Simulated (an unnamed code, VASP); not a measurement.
# SbPd: VASP beside the unnamed code

Wanted: the spread between two codes on one cell, functional and k mesh.

Method: plane waves, with VASP 6.6.1 beside it; relaxation of cell and atoms at r2SCAN with rVV10, in the unnamed code.

## 1. The starting structure

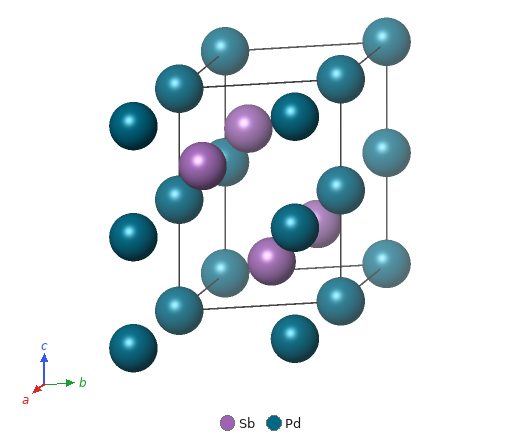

Start, viewed slightly off an axis; antimony purple, palladium blue. 2×1×1 cells are drawn. Some periodic images of atoms are drawn too.

## 2. The unnamed code: relaxation of cell and atoms, r2SCAN with rVV10

The unnamed code runs on its default PAW (the set named soft_2) files.

The relaxed volume is the usual yardstick between codes: its relative difference is about their pressure difference at one cell divided by the bulk modulus.

input.yaml

```yaml
crystal:
  lattice:
    - [4.1156521292, 0.0, 0.0]
    - [-2.0578260646, 3.564259297, 0.0]
    - [0.0, 0.0, 5.646360036]
  atoms:
    - { symbol: Sb, position: [0.6666666667, 0.3333333333, 0.75] }
    - { symbol: Sb, position: [0.3333333333, 0.6666666667, 0.25] }
    - { symbol: Pd, position: [0.0, 0.0, 0.5] }
    - { symbol: Pd, position: [0.0, 0.0, 0.0] }
hamiltonian:
  xc: r2scan
  pseudopotentials: { kind: paw }
  dispersion: rvv10
kpoints:
  mp_grid: { grid: [12, 12, 6] }
scf:
  occupations: { method: methfessel_paxton, width: 0.15 }
relax:
  f_tol: 0.01
  max_steps: 60
  cell: { stress_tol: 0.05 }
output:
  forces: true
  stress: true
```

Launch:

```sh
$ dft run input.yaml --threads 4 --pin off --max-ram 9216MiB --backend cpu --events-out ev --progress --plain --runs-dir out
```

Numbers of over 12 decimals in the logs are rounded to 6 here.

Log:

```text
Engine: dft, aarch64-unknown-linux-gnu
Pseudopotentials: kind: paw
Pseudopotential: Sb, paw, valence charge 15, recommended cutoff 500 eV (meta_gga), Sb.paw
Pseudopotential: Pd, paw, valence charge 18, recommended cutoff 500 eV (meta_gga), Pd.paw
Functional definition: r2SCAN+rVV10
  parameter k0 = 0.174
  parameter k1 = 0.065
  parameter a1 = 4.9479
  exchange = r2scan_x(k0 = k0, k1 = k1, a1 = a1)
  correlation = r2scan_c + rvv10(11.95, 0.0093)
Crystal: 4 atoms, lattice volume = 82.828 Å³
Basis set: ecut = 500 eV, 2091 PW (Γ), exchange–correlation on 144×144×192 points (64 copies of the dense FFT grid, shifted against one another)
Bands: 40, of which v1, the nominal top of the filled ones, is band 33 counted from 1 (32 counted from 0)
Symmetry: 24 space group operations
Space group: P63/mmc (ITA 194), of the structure as read, at distance tolerance 4.4e-5 Å
k-points: 76 of 864
Non-local potential: Sb, projectors of the file, l = 0: 2, l = 1: 2, l = 2: 2, l = 3: 2
Non-local potential: Pd, projectors of the file, l = 0: 2, l = 1: 2, l = 2: 2, l = 3: 1
PAW form: soft (Blöchl's): semilocal exchange-correlation on the pseudo side does not see the compensation charge
rVV10 density: all electrons in the spheres
PAW frozen core: Sb, regenerated for the run's functional (the file was generated under x = pbe(κ = 0.804, μ = 0.219515), c = pbe(β = 0.066725))
PAW frozen core: Pd, regenerated for the run's functional (the file was generated under x = pbe(κ = 0.804, μ = 0.219515), c = pbe(β = 0.066725))
PAW one-centre angular grid: Sb, 590 points (default); XC on 160 Gauss nodes
PAW one-centre angular grid: Pd, 590 points (default); XC on 160 Gauss nodes
Initial density: superposition of atomic densities (neutral atoms: chi_scale 0, normalization atom), corrected by the library's trained network
Initial wavefunctions: pseudopotential atomic-orbital guess
Functional: x = r2scan, c = r2scan + rvv10(b = 11.95, C = 0.0093); τ floored in thin density (d = 2e-4 eV/Å³)
SCF iter   1: F=—  HF=-26964.227303 eV  |F-HF|=—  |Δ(HF+E_count)|=         —  Δρ=9.61e-3  dr2=4.53e-2  dr2_τ=2.24e-2  ethr=1.77e-3  ⟨swp⟩=6.7  Hψ=12285  notcnv=0  defer=4
preconditioner: auto → LDOS  [metal: Δε(μ)=0.036 eV  Ē_g=8.877 eV  σ=0.150 eV  W_gap=0.20  n_scr=22 (ndim 8)  ℏωp=22.3 eV  f_vac=0.014  D(μ)=1.86/eV (n_scr^D=8)  β→1.0]
SCF iter   2: F=—  HF=-26964.262328 eV  |F-HF|=—  |Δ(HF+E_count)|=   3.50e-2  S|Δr|=    0.00e0  Δρ=2.65e-3  dr2=4.76e-3  dr2_τ=1.07e-3  ethr=6.86e-5  ⟨swp⟩=2.0  Hψ=4658  notcnv=0  defer=9
SCF iter   3: F=—  HF=-26964.262221 eV  |F-HF|=—  |Δ(HF+E_count)|=   1.07e-4  S|Δr|=    0.00e0  Δρ=1.18e-3  dr2=9.93e-4  dr2_τ=1.04e-4  ethr=7.21e-6  ⟨swp⟩=2.0  Hψ=5276  notcnv=0  defer=9
SCF iter   4: F=—  HF=-26964.262000 eV  |F-HF|=—  |Δ(HF+E_count)|=   2.21e-4  S|Δr|=    0.00e0  Δρ=1.63e-4  dr2=1.94e-5  dr2_τ=2.96e-6  ethr=1.51e-6  ⟨swp⟩=2.2  Hψ=4087  notcnv=0  defer=9
SCF iter   5: F=—  HF=-26964.262006 eV  |F-HF|=—  |Δ(HF+E_count)|=   6.22e-6  S|Δr|=    0.00e0  Δρ=5.17e-5  dr2=2.24e-6  dr2_τ=6.55e-8  ethr=2.93e-8  ⟨swp⟩=2.2  Hψ=4389  notcnv=0  defer=9
SCF iter   6: F=-26964.262006 eV  HF=-26964.262006 eV  |F-HF|=6.52e-9  |Δ(HF+E_count)|=   2.15e-7  S|Δr|=    0.00e0  Δρ=8.39e-6  dr2=3.95e-8  dr2_τ=1.16e-9  ethr=1.52e-10  ⟨swp⟩=4.0  Hψ=12769  notcnv=0
SCF 1 converged in 6 iterations: F = -26964.262006 eV  dr2 = 3.95e-8
  greatest PAW one-centre occupation: 1.003 electrons in one spin orbital (limit 2), on the Pd atom at site 3 (counted from 0), in its partial waves of l = 0
relax step   1: F+E_penalty+E_count = -26964.26200605 eV  Δ(F+E_penalty+E_count) = +0.000e0 eV  max|allowed force component| = 5.551e-17 eV/Å  Δτ_max = 0.0000 Å  P = -2.102 GPa  Ω = 82.828 Å³  (6 SCF iters, dr2 threshold 1.00e-7 eV, accepted)
[...]
relax step   2: F+E_penalty+E_count = -26964.25013769 eV  Δ(F+E_penalty+E_count) = +1.187e-2 eV  max|allowed force component| = 1.110e-16 eV/Å  Δτ_max = 0.0000 Å  P = +3.606 GPa  Ω = 79.142 Å³  energy of the carried Pulay correction = +2.435e-3 eV  (6 SCF iters, dr2 threshold 4.00e-7 eV, rejected (line search))
[...]
relax step   3: F+E_penalty+E_count = -26964.27280747 eV  Δ(F+E_penalty+E_count) = -1.080e-2 eV  max|allowed force component| = 5.551e-17 eV/Å  Δτ_max = 0.0000 Å  P = -0.125 GPa  Ω = 81.431 Å³  energy of the carried Pulay correction = +9.101e-4 eV  (8 SCF iters, accepted)
[...]
relax step   4: F+E_penalty+E_count = -26964.27289470 eV  Δ(F+E_penalty+E_count) = -8.723e-5 eV  max|allowed force component| = 9.252e-17 eV/Å  Δτ_max = 0.0000 Å  P = -0.001 GPa  Ω = 81.348 Å³  energy of the carried Pulay correction = +9.646e-4 eV  (4 SCF iters, dr2 threshold 4.08e-8 eV, accepted)
[...]
relax step   5: F+E_penalty+E_count = -26964.27198217 eV  Δ(F+E_penalty+E_count) = +9.125e-4 eV  max|allowed force component| = 7.401e-17 eV/Å  Δτ_max = 0.0000 Å  P = -0.009 GPa  Ω = 81.348 Å³  stress off target by 9.00e-3 GPa  SCF on the basis re-selected at this cell (its energy is not comparable with the rows above)  (6 SCF iters)
basis re-selected at this cell: Δ(F+E_penalty+E_count) = +9.125e-4 eV, ΔP = -0.008 GPa vs the last step (what re-selecting the basis moved, of the pressure what is left beyond the Pulay correction that the steps carried, after the strain that the cell walked since its last selection, with what the two solves' SCF thresholds leave and, on support functions, any second-order correction that the steps lacked; it is no m [...]
SCF converged after 6 iterations
Stability not checked: this state was not tested for a lower state beside it, because cold or Methfessel-Paxton smearing, or corrected tetrahedra, fill the levels in a way that the test cannot read (fill_not_monotonic; see scf.lower_state_search)
Free energy (F): -26964.271982 eV
Harris-Foulkes:  -26964.271982 eV  (|F-HF|=3.64e-12)
Internal energy: -26964.272386 eV  (E = F + TS)
E sigma→0 (E₀):  -26964.272083 eV
Entropy (-TS):   0.000404 eV (0.101 meV/atom)
Fermi energy:    15.067293 eV
--- Per-component energies (eV) ---
  E_band       = -718.929407
  E_kinetic    = 1446.586321
  E_local      = -7344.394279  (includes V_loc(G=0)·N_el)
  E_nonlocal   = 1162.786310
  E_hartree    = 3177.419276
  E_xc         = -569.653276
  E_vxc        = -672.723678  (∫ρ·V_xc dr)
  E_paw        = -16751.359710  (= ΣΔE_a)
  E_vpaw       = -1714.762299  (= ΣTr[D̂ρ^β])
  E_aug_tail   = 0.000139  (compensation charges beyond the density's cutoff)
  E_vtau       = 48.739680  (kinetic-family band-sum trace: ∫τ·v_τ [+ j·A + Jᵃ·Aᵃ] dr)
  E_ewald      = -8085.765067
  E_core_change = 0.107901  (= ΣΔE_core)
  E_smearing   = 0.000404  (= −TS)
  E_closure    = -0.000000  (closes the sum)
  Σ components = -26964.271982   (vs F -26964.271982, Δ=0.00e0)
--- Forces (eV/Å), atoms counted from 1 ---
  atom   1  Sb    -0.00000000     0.00000000     0.00000000
  atom   2  Sb    -0.00000000    -0.00000000     0.00000000
  atom   3  Pd    -0.00000000    -0.00000000     0.00000000
  atom   4  Pd     0.00000000    -0.00000000    -0.00000000
  max |Σ_I F_I| component: 1.85e-17 eV/Å
--- Stress (GPa, compression-positive) ---
       -0.008999       0.000000       0.000000
       -0.000000      -0.008999       0.000000
        0.000000       0.000000      -0.007877
  P = ⅓ Tr σ = -0.0086 GPa (-0.086 kbar)
--- Relaxed structure (4 steps of the walk, 3 accepted, 1 SCFs on fresh bases) ---
  F+E_penalty+E_count = -26964.27198217 eV   max|allowed force component| = 7.401e-17 eV/Å   (the final SCF, on the basis selected at the relaxed cell)
  cell:  # Å, volume = 81.3484 Å³
    - [4.089501, 0, 0.0]
    - [-2.044751, 3.541612, 0.0]
    - [0.0, 0.0, 5.616651]
  atoms:
    - { symbol: Sb, position: [0.666667, 0.333333, 0.75] }
    - { symbol: Sb, position: [0.333333, 0.666667, 0.25] }
    - { symbol: Pd, position: [0, 0, 0.5] }
    - { symbol: Pd, position: [0, 0, 0.0] }
```

Run time: 42 s. Hardware: 4 threads of Arm Neoverse V1, shared host; peak memory 0.9 GiB; 2.7 min of CPU time.

[end of part 1 of 2]

[Lines on the potential files, build, host, timing and source positions are cut from VASP's logs without a mark.]

[Logs are printed without paths, hosts, clocks, repeated set-up lines and the standing remarks that a program may print on its own settings, such as how far it seeks lower states.]

[Hosts, paths, dates, database ids (printed as entryN), source tags and the programs' standing remarks are cut or masked in the printed files.]
